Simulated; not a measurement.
# Li2CF2: a trial structure relaxed, part 2 of 3

The task: take a trial cell of Li2CF2 to zero force and stress.

DFT PBE, scalar-relativistic, plane waves, PAW. Earlier steps stand in the parts before.

## 4. Rough relaxation on the coarse mesh

input.yaml: that of step 3 with these lines changed.

```diff
@@ -27 +27,6 @@
   spin_polarized: true
+relax:
+  adjacent_minimum: "off"
+  f_tol: 0.04
+  max_steps: 70
+  cell: { stress_tol: 0.4 }
```

Started as:

```sh
dft run input.yaml --threads 1 --pin off --max-ram 2048MiB --backend cpu --events-out ev --progress --plain --runs-dir out
```

What it wrote:

```text
Warning: RAYON_NUM_THREADS=1 ignored (pool sized by the plan → 1); use --threads N
Engine: dft, aarch64-unknown-linux-gnu
[... 5 set-up lines as earlier in the session ...]
  parameter kappa = 0.804
  parameter beta = 0.06672455060314922
  exchange = pbe_x(kappa = kappa, mu = beta*pi^2/3)
  correlation = pbe_c(beta = beta)
Crystal: 5 atoms, lattice volume = 50.659 Å³
Basis set: ecut = 420 eV, 991 PW (Γ), exchange–correlation on 48×48×80 points (8 copies of the dense FFT grid, shifted against one another)
Bands: 19, of which v1, the nominal top of the filled ones, is band 12 counted from 1 (11 counted from 0)
[... 1 set-up line as earlier in the session ...]
Space group: P-3m1 (ITA 164), of the structure as read, at distance tolerance 3.7e-5 Å
Magnetic group: BNS 164.85 (UNI 1315), of the structure as read, at distance tolerance 3.7e-5 Å
k-points: 24 of 144
Non-local potential: Li, projectors of the file, l = 0: 3, l = 1: 2, l = 2: 1
Non-local potential: C, projectors of the file, l = 0: 2, l = 1: 2, l = 2: 1
Non-local potential: F, projectors of the file, l = 0: 2, l = 1: 2, l = 2: 1
PAW form: soft (Blöchl's): semilocal exchange-correlation on the pseudo side does not see the compensation charge
PAW one-centre angular grid: Li, 110 points (default); XC on 64 Gauss nodes
PAW one-centre angular grid: C, 110 points (default); XC on 64 Gauss nodes
PAW one-centre angular grid: F, 110 points (default); XC on 64 Gauss nodes
Initial density: superposition of atomic densities (chi_scale 0.1, normalization cell, long waves kept (reshape's long-wave potential 0.81 eV rms))
Starting moments: Σ|m| = 3 μB on 3 of 5 sites
Initial wavefunctions: pseudopotential atomic-orbital guess
Functional: x = pbe(κ = 0.804, μ = 0.2195149727645171), c = pbe(β = 0.06672455060314922)
SCF iter   1: F=—  HF=-2276.354996 eV  |F-HF|=—  |Δ(HF+E_count)|=         —  Δρ=1.17e-1 (↑1.12e-1 ↓1.17e-1)  dr2=4.60e1  dr2_m=2.91e-1  M=3.558 μB ∫|m|=3.565 μB  β_m=1.00  ethr=3.10e-3  ⟨swp⟩=5.3  Hψ=3964  notcnv=0
preconditioner: auto → Kerker (q_TF=auto, 2.409 Å⁻¹)  [metal: Δε(μ)=0.038 eV  Ē_g=14.839 eV  σ=0.100 eV  W_gap=0.21  n_scr=10 (ndim 8)  ℏωp=23.3 eV  f_vac=0.000  D(μ)=4.24/eV (n_scr^D=36)]
spin=Collinear: Kerker preconditioning applied to the charge; magnetization (m = ρ↑ − ρ↓) channel mixes plain (no charge-response kernel on spin).
SCF iter   2: F=—  HF=-2274.307243 eV  |F-HF|=—  |Δ(HF+E_count)|=    2.05e0  Δρ=1.12e-1 (↑5.15e-2 ↓1.12e-1)  dr2=2.82e0  dr2_m=2.62e0  M=1.040 μB ∫|m|=1.249 μB  β_m=0.30  ethr=3.10e-3  ⟨swp⟩=2.7  Hψ=2086  notcnv=0  defer=90
SCF iter   3: F=—  HF=-2274.275043 eV  |F-HF|=—  |Δ(HF+E_count)|=   3.22e-2  Δρ=7.10e-2 (↑4.23e-2 ↓7.10e-2)  dr2=9.73e-1  dr2_m=1.31e0  M=1.055 μB ∫|m|=1.206 μB  β_m=0.30  ethr=3.10e-3  ⟨swp⟩=2.6  Hψ=1654  notcnv=0  defer=103
SCF iter   4: F=—  HF=-2274.362013 eV  |F-HF|=—  |Δ(HF+E_count)|=   8.70e-2  Δρ=4.91e-2 (↑4.91e-2 ↓1.79e-2)  dr2=9.30e-1  dr2_m=4.65e-1  M=1.385 μB ∫|m|=1.469 μB  β_m=0.30  ethr=3.10e-3  ⟨swp⟩=2.3  Hψ=1845  notcnv=0  defer=101
SCF iter   5: F=—  HF=-2274.319246 eV  |F-HF|=—  |Δ(HF+E_count)|=   4.28e-2  Δρ=3.21e-2 (↑2.74e-2 ↓3.21e-2)  dr2=2.87e-2  dr2_m=4.05e-1  M=1.198 μB ∫|m|=1.281 μB  β_m=0.30  ethr=3.10e-3  ⟨swp⟩=2.0  Hψ=1496  notcnv=0  defer=96
Mixer restart at iter 5: flushing history
spin-set hold released at iteration 5 (site moments contracting): the magnetisation degrees of freedom join the quasi-Newton model from the next iteration; the mixer history was flushed
SCF iter   6: F=—  HF=-2274.378714 eV  |F-HF|=—  |Δ(HF+E_count)|=   5.95e-2  Δρ=2.38e-2 (↑2.19e-2 ↓2.38e-2)  dr2=1.48e-2  dr2_m=2.39e-1  M=1.165 μB ∫|m|=1.231 μB  β_m=0.65  ethr=1.20e-4  ⟨swp⟩=1.6  Hψ=1043  notcnv=0  defer=96
SCF iter   7: F=—  HF=-2274.476992 eV  |F-HF|=—  |Δ(HF+E_count)|=   9.83e-2  Δρ=4.25e-3 (↑3.39e-3 ↓4.25e-3)  dr2=8.33e-3  dr2_m=4.95e-3  M=0.980 μB ∫|m|=0.998 μB  β_m=0.65  ethr=6.18e-5  ⟨swp⟩=2.0  Hψ=1533  notcnv=0  defer=96
SCF iter   8: F=—  HF=-2274.480526 eV  |F-HF|=—  |Δ(HF+E_count)|=   3.53e-3  Δρ=2.69e-3 (↑2.69e-3 ↓2.39e-3)  dr2=1.19e-3  dr2_m=2.77e-3  M=0.932 μB ∫|m|=0.948 μB  β_m=0.82  ethr=3.47e-5  ⟨swp⟩=1.8  Hψ=1503  notcnv=0  defer=93
SCF iter   9: F=—  HF=-2274.487658 eV  |F-HF|=—  |Δ(HF+E_count)|=   7.13e-3  Δρ=2.52e-3 (↑2.52e-3 ↓2.01e-3)  dr2=1.43e-3  dr2_m=2.00e-3  M=0.813 μB ∫|m|=0.827 μB  β_m=0.91  ethr=4.97e-6  ⟨swp⟩=2.0  Hψ=1269  notcnv=0  defer=93
SCF iter  10: F=—  HF=-2274.491134 eV  |F-HF|=—  |Δ(HF+E_count)|=   3.48e-3  Δρ=1.48e-3 (↑1.48e-3 ↓1.04e-3)  dr2=9.19e-4  dr2_m=5.17e-4  M=0.719 μB ∫|m|=0.737 μB  β_m=0.96  ethr=4.97e-6  ⟨swp⟩=2.0  Hψ=1222  notcnv=0  defer=92
SCF iter  11: F=—  HF=-2274.491322 eV  |F-HF|=—  |Δ(HF+E_count)|=   1.88e-4  Δρ=5.22e-4 (↑5.22e-4 ↓4.48e-4)  dr2=2.19e-4  dr2_m=7.38e-5  M=0.703 μB ∫|m|=0.718 μB  β_m=0.89  ethr=3.83e-6  ⟨swp⟩=1.8  Hψ=1144  notcnv=0  defer=92
SCF iter  12: F=—  HF=-2274.491405 eV  |F-HF|=—  |Δ(HF+E_count)|=   8.24e-5  Δρ=2.70e-4 (↑2.70e-4 ↓2.56e-4)  dr2=9.04e-5  dr2_m=1.63e-5  M=0.685 μB ∫|m|=0.701 μB  β_m=0.95  ethr=9.11e-7  ⟨swp⟩=2.0  Hψ=1218  notcnv=0  defer=92
SCF iter  13: F=—  HF=-2274.491417 eV  |F-HF|=—  |Δ(HF+E_count)|=   1.18e-5  Δρ=3.02e-4 (↑3.02e-4 ↓2.29e-4)  dr2=2.37e-5  dr2_m=2.55e-5  M=0.699 μB ∫|m|=0.714 μB  β_m=0.88  ethr=3.77e-7  ⟨swp⟩=2.3  Hψ=1254  notcnv=0  defer=92
SCF iter  14: F=—  HF=-2274.491439 eV  |F-HF|=—  |Δ(HF+E_count)|=   2.27e-5  Δρ=3.36e-5 (↑3.36e-5 ↓1.05e-5)  dr2=1.17e-6  dr2_m=1.09e-7  M=0.692 μB ∫|m|=0.707 μB  β_m=0.94  ethr=9.90e-8  ⟨swp⟩=2.0  Hψ=1199  notcnv=0  defer=92
SCF iter  15: F=—  HF=-2274.491439 eV  |F-HF|=—  |Δ(HF+E_count)|=   5.11e-8  Δρ=7.53e-6 (↑7.03e-6 ↓7.53e-6)  dr2=1.10e-7  dr2_m=6.85e-9  M=0.692 μB ∫|m|=0.707 μB  β_m=0.97  ethr=4.86e-9  ⟨swp⟩=1.9  Hψ=1107  notcnv=0  defer=93
iter 16 did not close the SCF: its close was put off for a magnetic moment that had not settled (scf_convergence_deferred on its scf_iter line)
SCF iter  16: F=-2274.491439 eV  HF=-2274.491439 eV  |F-HF|=2.91e-9  |Δ(HF+E_count)|=   2.68e-8  Δρ=5.25e-6 (↑5.25e-6 ↓3.12e-6)  dr2=9.84e-9  dr2_m=5.26e-9  M=0.692 μB ∫|m|=0.707 μB  β_m=0.98  ethr=4.17e-10  ⟨swp⟩=8.2  Hψ=3734  notcnv=0
iter 17 did not close the SCF: its close was put off for a magnetic moment that had not settled (scf_convergence_deferred on its scf_iter line)
SCF iter  17: F=-2274.491439 eV  HF=-2274.491439 eV  |F-HF|=9.81e-10  |Δ(HF+E_count)|=   8.42e-9  Δρ=2.14e-6 (↑2.14e-6 ↓1.74e-6)  dr2=9.02e-10  dr2_m=1.56e-9  M=0.692 μB ∫|m|=0.707 μB  β_m=0.99  ethr=4.10e-11  ⟨swp⟩=1.0  Hψ=2314  notcnv=0
SCF iter  18: F=-2274.491439 eV  HF=-2274.491439 eV  |F-HF|=1.23e-11  |Δ(HF+E_count)|=   1.96e-9  Δρ=1.44e-7 (↑1.44e-7 ↓1.27e-7)  dr2=8.28e-12  dr2_m=6.90e-12  M=0.692 μB ∫|m|=0.707 μB  ethr=3.76e-12  ⟨swp⟩=1.0  Hψ=2311  notcnv=0
SCF 1 converged in 18 iterations: F = -2274.491439 eV  dr2 = 8.28e-12
relax step   1: F+E_penalty+E_count = -2274.49143934 eV  Δ(F+E_penalty+E_count) = +0.000e0 eV  max|allowed force component| = 2.049e0 eV/Å  Δτ_max = 0.0000 Å  P = +1.719 GPa  Ω = 50.659 Å³  (18 SCF iters, dr2 threshold 1.00e-7 eV, accepted)
[... from here on, the SCF cycles and remarks between the steps are left out ...]
relax step   2: F+E_penalty+E_count = -2275.12727056 eV  Δ(F+E_penalty+E_count) = -6.358e-1 eV  max|allowed force component| = 9.619e-1 eV/Å  Δτ_max = 0.1339 Å  P = +1.633 GPa  Ω = 53.421 Å³  energy of the carried Pulay correction = -9.424e-3 eV  (15 SCF iters, dr2 threshold 5.00e-7 eV, accepted)
relax step   3: F+E_penalty+E_count = -2275.39058630 eV  Δ(F+E_penalty+E_count) = -2.633e-1 eV  max|allowed force component| = 1.540e-1 eV/Å  Δτ_max = 0.1483 Å  P = -1.192 GPa  Ω = 56.918 Å³  energy of the carried Pulay correction = -2.067e-2 eV  (11 SCF iters, dr2 threshold 5.00e-7 eV, accepted)
relax step   4: F+E_penalty+E_count = -2275.44900902 eV  Δ(F+E_penalty+E_count) = -5.842e-2 eV  max|allowed force component| = 3.474e-2 eV/Å  Δτ_max = 0.0669 Å  P = -2.007 GPa  Ω = 58.106 Å³  energy of the carried Pulay correction = -2.432e-2 eV  (9 SCF iters, dr2 threshold 5.00e-7 eV, accepted)
relax step   5: F+E_penalty+E_count = -2275.48508937 eV  Δ(F+E_penalty+E_count) = -3.608e-2 eV  max|allowed force component| = 6.916e-2 eV/Å  Δτ_max = 0.0202 Å  P = +0.045 GPa  Ω = 55.855 Å³  energy of the carried Pulay correction = -1.733e-2 eV  (11 SCF iters, dr2 threshold 5.00e-7 eV, accepted)
relax step   6: F+E_penalty+E_count = -2275.48710367 eV  Δ(F+E_penalty+E_count) = -2.014e-3 eV  max|allowed force component| = 2.106e-2 eV/Å  Δτ_max = 0.0141 Å  P = +0.041 GPa  Ω = 55.715 Å³  energy of the carried Pulay correction = -1.688e-2 eV  (7 SCF iters, dr2 threshold 5.00e-7 eV, accepted)
relax step   7: F+E_penalty+E_count = -2275.60247595 eV  Δ(F+E_penalty+E_count) = -1.154e-1 eV  max|allowed force component| = 1.097e-2 eV/Å  Δτ_max = 0.0000 Å  P = +2.571 GPa  Ω = 55.715 Å³  stress off target by 5.95e0 GPa  SCF on the basis re-selected at this cell (its energy is not comparable with the rows above)  (8 SCF iters)
relax step   8: F+E_penalty+E_count = -2275.66552707 eV  Δ(F+E_penalty+E_count) = -6.305e-2 eV  max|allowed force component| = 9.758e-3 eV/Å  Δτ_max = 0.0337 Å  P = +1.230 GPa  Ω = 57.909 Å³  energy of the carried Pulay correction = -6.962e-3 eV  (9 SCF iters, dr2 threshold 5.00e-7 eV, accepted)
relax step   9: F+E_penalty+E_count = -2275.69808956 eV  Δ(F+E_penalty+E_count) = -3.256e-2 eV  max|allowed force component| = 1.835e-2 eV/Å  Δτ_max = 0.0302 Å  P = -0.173 GPa  Ω = 59.815 Å³  energy of the carried Pulay correction = -1.290e-2 eV  (24 SCF iters, dr2 threshold 5.00e-7 eV, accepted)
relax step  10: F+E_penalty+E_count = -2275.72109352 eV  Δ(F+E_penalty+E_count) = -2.300e-2 eV  max|allowed force component| = 4.391e-2 eV/Å  Δτ_max = 0.0113 Å  P = -0.857 GPa  Ω = 59.754 Å³  energy of the carried Pulay correction = -1.315e-2 eV  (13 SCF iters, dr2 threshold 5.00e-7 eV, accepted)
relax step  11: F+E_penalty+E_count = -2275.72437790 eV  Δ(F+E_penalty+E_count) = -3.284e-3 eV  max|allowed force component| = 1.941e-2 eV/Å  Δτ_max = 0.0145 Å  P = +0.329 GPa  Ω = 58.651 Å³  energy of the carried Pulay correction = -1.008e-2 eV  (7 SCF iters, dr2 threshold 5.00e-7 eV, accepted)
relax step  12: F+E_penalty+E_count = -2275.72758578 eV  Δ(F+E_penalty+E_count) = -3.208e-3 eV  max|allowed force component| = 7.942e-3 eV/Å  Δτ_max = 0.0071 Å  P = -0.031 GPa  Ω = 58.747 Å³  energy of the carried Pulay correction = -1.020e-2 eV  (6 SCF iters, dr2 threshold 5.00e-7 eV, accepted)
relax step  13: F+E_penalty+E_count = -2275.77511419 eV  Δ(F+E_penalty+E_count) = -4.753e-2 eV  max|allowed force component| = 9.027e-3 eV/Å  Δτ_max = 0.0000 Å  P = +1.077 GPa  Ω = 58.747 Å³  stress off target by 2.80e0 GPa  SCF on the basis re-selected at this cell (its energy is not comparable with the rows above)  (7 SCF iters)
relax step  14: F+E_penalty+E_count = -2275.79638119 eV  Δ(F+E_penalty+E_count) = -2.127e-2 eV  max|allowed force component| = 3.064e-2 eV/Å  Δτ_max = 0.0314 Å  P = +0.905 GPa  Ω = 60.236 Å³  energy of the carried Pulay correction = -4.869e-3 eV  (7 SCF iters, dr2 threshold 5.00e-7 eV, accepted)
relax step  15: F+E_penalty+E_count = -2275.80165315 eV  Δ(F+E_penalty+E_count) = -5.272e-3 eV  max|allowed force component| = 3.510e-2 eV/Å  Δτ_max = 0.0271 Å  P = +0.357 GPa  Ω = 62.334 Å³  energy of the carried Pulay correction = -1.372e-2 eV  (7 SCF iters, dr2 threshold 5.00e-7 eV, accepted)
relax step  16: F+E_penalty+E_count = -2275.79979253 eV  Δ(F+E_penalty+E_count) = +1.861e-3 eV  max|allowed force component| = 1.022e-2 eV/Å  Δτ_max = 0.0042 Å  P = +0.083 GPa  Ω = 62.898 Å³  energy of the carried Pulay correction = -1.657e-2 eV  (6 SCF iters, dr2 threshold 4.82e-7 eV, accepted)
relax step  17: F+E_penalty+E_count = -2275.83011171 eV  Δ(F+E_penalty+E_count) = -3.032e-2 eV  max|allowed force component| = 9.114e-3 eV/Å  Δτ_max = 0.0000 Å  P = +0.447 GPa  Ω = 62.898 Å³  stress off target by 1.26e0 GPa  SCF on the basis re-selected at this cell (its energy is not comparable with the rows above)  (7 SCF iters)
relax step  18: F+E_penalty+E_count = -2275.83541815 eV  Δ(F+E_penalty+E_count) = -5.306e-3 eV  max|allowed force component| = 2.234e-2 eV/Å  Δτ_max = 0.0118 Å  P = +0.233 GPa  Ω = 64.432 Å³  energy of the carried Pulay correction = -4.480e-3 eV  (7 SCF iters, dr2 threshold 5.00e-7 eV, accepted)
relax step  19: F+E_penalty+E_count = -2275.83043605 eV  Δ(F+E_penalty+E_count) = +4.982e-3 eV  max|allowed force component| = 4.253e-2 eV/Å  Δτ_max = 0.0262 Å  P = -0.049 GPa  Ω = 66.352 Å³  energy of the carried Pulay correction = -1.158e-2 eV  (7 SCF iters, dr2 threshold 5.00e-7 eV, accepted)
relax step  20: F+E_penalty+E_count = -2275.83275380 eV  Δ(F+E_penalty+E_count) = -2.318e-3 eV  max|allowed force component| = 9.920e-3 eV/Å  Δτ_max = 0.0100 Å  P = -0.038 GPa  Ω = 65.939 Å³  energy of the carried Pulay correction = -9.896e-3 eV  (7 SCF iters, dr2 threshold 1.13e-7 eV, accepted)
relax step  21: F+E_penalty+E_count = -2275.84709162 eV  Δ(F+E_penalty+E_count) = -1.434e-2 eV  max|allowed force component| = 1.070e-2 eV/Å  Δτ_max = 0.0000 Å  P = +0.124 GPa  Ω = 65.939 Å³  stress off target by 5.20e-1 GPa  SCF on the basis re-selected at this cell (its energy is not comparable with the rows above)  (6 SCF iters)
relax step  22: F+E_penalty+E_count = -2275.84696285 eV  Δ(F+E_penalty+E_count) = +1.288e-4 eV  max|allowed force component| = 1.019e-2 eV/Å  Δτ_max = 0.0145 Å  P = +0.064 GPa  Ω = 67.248 Å³  energy of the carried Pulay correction = -3.631e-3 eV  (7 SCF iters, dr2 threshold 5.00e-7 eV, accepted)
relax step  23: F+E_penalty+E_count = -2275.84488090 eV  Δ(F+E_penalty+E_count) = +2.082e-3 eV  max|allowed force component| = 7.298e-4 eV/Å  Δτ_max = 0.0094 Å  P = -0.001 GPa  Ω = 68.062 Å³  energy of the carried Pulay correction = -6.229e-3 eV  (7 SCF iters, accepted)
relax step  24: F+E_penalty+E_count = -2275.85316594 eV  Δ(F+E_penalty+E_count) = -8.285e-3 eV  max|allowed force component| = 1.020e-3 eV/Å  Δτ_max = 0.0000 Å  P = +0.083 GPa  Ω = 68.062 Å³  stress off target by 2.79e-1 GPa  SCF on the basis re-selected at this cell (its energy is not comparable with the rows above)  (6 SCF iters)
basis re-selected at this cell: Δ(F+E_penalty+E_count) = -8.285e-3 eV, ΔP = +0.084 GPa vs the last step (what re-selecting the basis moved, of the pressure what is left beyond the Pulay correction that the steps carried, after the strain that the cell walked since its last selection, with what the two solves' SCF thresholds leave and, on support functions, any second-order correction that the steps lacked; it is no measure of the basis error at this ecutwfc). This SCF's stress stands 2.79e-1 GPa from its target on what of the cell is left free (relax.cell.stress_tol is 4.00e-1 GPa) and its largest allowed force component is 1.02e-3 eV/Å (relax.f_tol is 4.00e-2 eV/Å): within both. The SCF that opened basis_selection 3 on the relax_step rows held site moments apart from the step before it or from the last such SCF, and the relaxation stands in the state that it held: that need not be the state that the run set out in. Its row bears moments_apart
SCF converged after 6 iterations
Magnetization: 1.1667 μB (12.5833 up, 11.4167 down)
Absolute magnetization: 1.1691 μB (∫|ρ↑−ρ↓|, with the PAW one-centre terms)
Spin contamination: 0.0017 ħ² per cell (⟨S²⟩ above its minimum at these occupations)
Per-site moments (μB) at R_I (Å): [(-2.2142508180349417e-5, 0.726568371303415), (-2.214250818044839e-5, 0.726568371303415), (0.9900762359026571, 1.2572687810181413), (0.009352090740346151, 0.726568371303415), (0.009352090740346196, 0.726568371303415)]
Free energy (F): -2275.853166 eV
Harris-Foulkes:  -2275.853166 eV  (|F-HF|=1.58e-9)
Internal energy: -2275.837906 eV  (E = F + TS)
E sigma→0 (E₀):  -2275.845536 eV
Entropy (-TS):   -0.015260 eV (-3.052 meV/atom)
Fermi energy:    -0.134239 eV
--- Per-component energies (eV) ---
  E_band       = -309.704779
  E_kinetic    = 532.392634
  E_local      = -2477.820472  (includes V_loc(G=0)·N_el)
  E_nonlocal   = 110.409868
  E_hartree    = 987.042323
  E_xc         = -225.452158
  E_vxc        = -286.498969  (∫ρ·V_xc dr)
  E_paw        = -540.955104  (= ΣΔE_a)
  E_vpaw       = -162.276871  (= ΣTr[D̂ρ^β])
  E_aug_tail   = 0.004266  (compensation charges beyond the density's cutoff)
  E_ewald      = -661.459262
  E_smearing   = -0.015260  (= −TS)
  E_closure    = 0.000000  (closes the sum)
  Σ components = -2275.853166   (vs F -2275.853166, Δ=0.00e0)
--- Forces (eV/Å), atoms counted from 1 ---
  atom   1  Li     0.00000000     0.00000000     0.00102033
  atom   2  Li     0.00000000    -0.00000000    -0.00102033
  atom   3  C      0.00000000    -0.00000000     0.00000000
  atom   4  F     -0.00000000    -0.00000000    -0.00079225
  atom   5  F      0.00000000     0.00000000     0.00079225
  max |Σ_I F_I| component: 2.31e-18 eV/Å
--- Stress (GPa, compression-positive) ---
       -0.015308       0.000000       0.000000
        0.000000      -0.015308      -0.000000
        0.000000      -0.000000       0.279389
  P = ⅓ Tr σ = 0.0829 GPa (0.829 kbar)
--- Band table (eV; the first three rows and the last of 48) ---
  k-point 0 ↑: bands = ["-42.4806", "-42.4392", "-21.5393", "-21.2985", "-9.8861", "-3.9940", "-2.7329", "-2.7329", "-2.7264", "-2.5078", "-2.5078", "-1.0070", "1.9917", "1.9917", "6.1110", "8.1904", "9.2184", "12.8556", "14.4775"]
  k-point 1 ↑: bands = ["-42.4806", "-42.4392", "-21.5392", "-21.2986", "-9.8852", "-4.0521", "-2.7328", "-2.7328", "-2.5880", "-2.5077", "-2.5077", "-1.1052", "1.9920", "1.9920", "6.3260", "7.6812", "9.6122", "12.6117", "14.9077"]
  k-point 2 ↑: bands = ["-42.4806", "-42.4392", "-21.5392", "-21.2986", "-9.8842", "-4.1032", "-2.7327", "-2.7327", "-2.5076", "-2.5076", "-2.4405", "-1.2192", "1.9920", "1.9920", "6.7985", "7.0302", "9.9033", "12.3959", "15.7172"]
  k-point 23 ↓: bands = ["-42.4223", "-42.4223", "-21.4128", "-21.4128", "-6.3799", "-4.3098", "-3.6078", "-3.1654", "-3.1654", "-2.4276", "-2.4276", "0.1457", "0.1457", "2.5059", "10.6046", "10.9836", "10.9836", "12.1311", "12.5132"]
--- Relaxed structure (19 steps of the walk, 19 accepted, 5 SCFs on fresh bases) ---
  F+E_penalty+E_count = -2275.85316594 eV   max|allowed force component| = 1.020e-3 eV/Å   (the final SCF, on the basis selected at the relaxed cell)
  cell:  # Å, volume = 68.0624 Å³
    - [3.0479243176197373, 3.745906727708112e-33, 1.5654535578481657e-33]
    - [-1.5239621588098686, 2.6395798878710424, -2.6371989901515065e-32]
    - [-1.2705919517914641e-33, -5.575943911515618e-32, 8.459961341595095]
  atoms:
    - { symbol: Li, position: [0.3333333333333333, 0.6666666666666666, 0.37560381564475853] }
    - { symbol: Li, position: [0.6666666666666666, 0.3333333333333333, 0.6243961843552414] }
    - { symbol: C, position: [-5.204983436164392e-33, 8.615055719597357e-34, 2.155586098347533e-19] }
    - { symbol: F, position: [0.3333333333333333, 0.6666666666666666, 0.6334275966691654] }
    - { symbol: F, position: [0.6666666666666666, 0.3333333333333333, 0.36657240333083463] }
--- Löwdin populations: 5 sites ---
  site symbol       q [e]    m [muB]
     0     Li      2.1978     0.0024
     1     Li      2.1978     0.0024
     2      C      3.9763     1.1444
     3      F      7.7532     0.0085
     4      F      7.7532     0.0085
  spilling = 0.005066 (of n_electrons = 24.000000)
```

It took 2.5 min on 1 thread of Arm Neoverse N1, shared host; peak memory 0.35 GiB.

Step by step:

| step | E - E(step 1) (eV/cell) | largest force component (eV/Å) | pressure (GPa) | volume (Å³) |
| --- | --- | --- | --- | --- |
| 1 | 0.0000 | 2.0492 | 1.72 | 50.66 |
| 2 | -0.6358 | 0.9619 | 1.63 | 53.42 |
| 3 | -0.8991 | 0.1540 | -1.19 | 56.92 |
| 4 | -0.9576 | 0.0347 | -2.01 | 58.11 |
| 5 | -0.9936 | 0.0692 | 0.05 | 55.85 |
| 6 | -0.9957 | 0.0211 | 0.04 | 55.71 |
| 7 | -1.1110 | 0.0110 | 2.57 | 55.71 |
| 8 | -1.1741 | 0.0098 | 1.23 | 57.91 |
| 9 | -1.2067 | 0.0183 | -0.17 | 59.82 |
| 10 | -1.2297 | 0.0439 | -0.86 | 59.75 |
| 11 | -1.2329 | 0.0194 | 0.33 | 58.65 |
| 12 | -1.2361 | 0.0079 | -0.03 | 58.75 |
| 13 | -1.2837 | 0.0090 | 1.08 | 58.75 |
| 14 | -1.3049 | 0.0306 | 0.90 | 60.24 |
| 15 | -1.3102 | 0.0351 | 0.36 | 62.33 |
| 16 | -1.3084 | 0.0102 | 0.08 | 62.90 |
| 17 | -1.3387 | 0.0091 | 0.45 | 62.90 |
| 18 | -1.3440 | 0.0223 | 0.23 | 64.43 |
| 19 | -1.3390 | 0.0425 | -0.05 | 66.35 |
| 20 | -1.3413 | 0.0099 | -0.04 | 65.94 |
| 21 | -1.3557 | 0.0107 | 0.12 | 65.94 |
| 22 | -1.3555 | 0.0102 | 0.06 | 67.25 |
| 23 | -1.3534 | 0.0007 | 0.00 | 68.06 |
| 24 | -1.3617 | 0.0010 | 0.08 | 68.06 |

Step 1 is the start. Steps 7, 13, 17, 21, 24 each repeat the geometry before them on a plane-wave basis chosen anew, so the energy can jump there without any move. The walk judges its steps with a correction for the finite basis (Pulay term) that this column leaves out, so accepted steps can climb here and lower ones be refused.

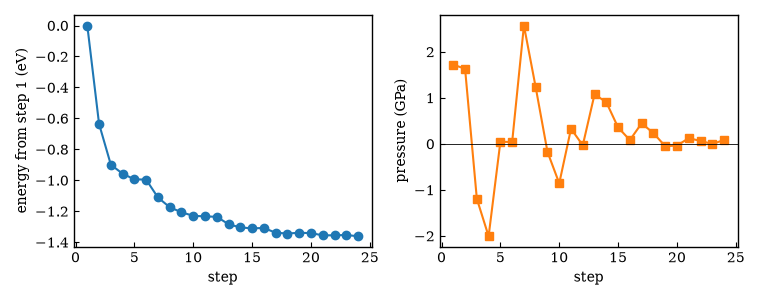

Energy and pressure along the relaxation.

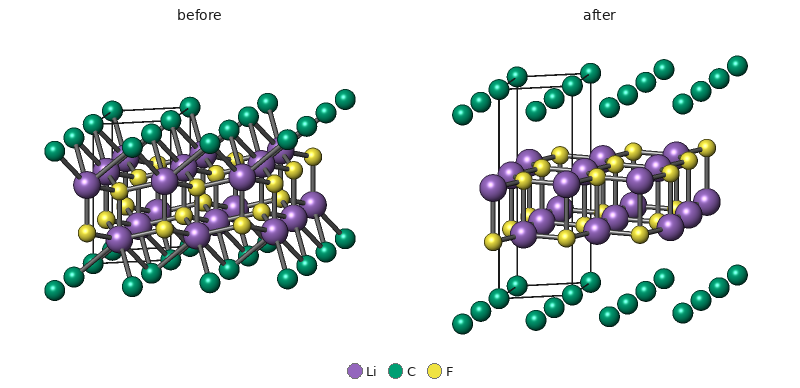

Before and after, at one scale.

|  | before | after | change |
| --- | --- | --- | --- |
| a (Å) | 3.222 | 3.048 | -5.4 % |
| b (Å) | 3.222 | 3.048 | -5.4 % |
| c (Å) | 5.633 | 8.460 | +50.2 % |
| volume (Å³/atom) | 10.13 | 13.61 | +34.4 % |
| shortest distance (Å) | 1.924 | 1.761 | -8.4 % |
| space group (0.01 Å) | P-3m1 | P-3m1 | same |

Forces and stress were held to the start's 12 operations: a distortion of lower symmetry was not tested.

Per atom:

```tsv
atom	moment in the atom's sphere (μB)	Löwdin electrons
Li1	0.00	2.20
Li2	0.00	2.20
C3	0.99	3.98
F4	0.01	7.75
F5	0.01	7.75
```

[end of part 2 of 3]
